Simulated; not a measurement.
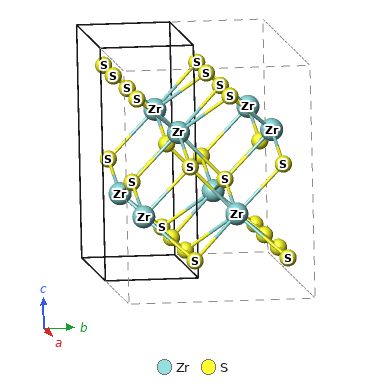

Crystal structure, ball-and-stick style, seen slightly off an axis. 2×2×1 cells are drawn; the solid outline is the conventional unit cell.

ZrS3, space group P2_1/m (No. 11), a = 5.09 Å, b = 3.61 Å, c = 8.90 Å, α = 90.00°, β = 97.04°, γ = 90.00°.

The calculation used DFT PBE+D3(BJ), scalar-relativistic, plane waves, PAW, with plane waves to 420 eV, k-points about 0.22 Å⁻¹ apart, Gaussian smearing of 0.01 eV, no spin polarisation.

Question: How large a gap does the method give, if there is one?

Answer: A semiconductor at this level, with a gap of 1.03 eV.

Question: What pressure does the calculation give for this cell?

Answer: The computed pressure is 0.0 GPa, close to zero.

Origin of the cell: a structure listed in the Materials Project. Earlier steps of the study, as a rule a relaxation of our own, may have changed the cell and positions, so they can lie some per cent off the listed ones. A calculation with the program used it as input.

Time and hardware: a run of the calculation behind this (8 atoms in its input) needed 51 s of wall time on 4 threads of Arm Neoverse N1, with a peak memory of 0.67 GiB. The host was shared, and the program was a development build.
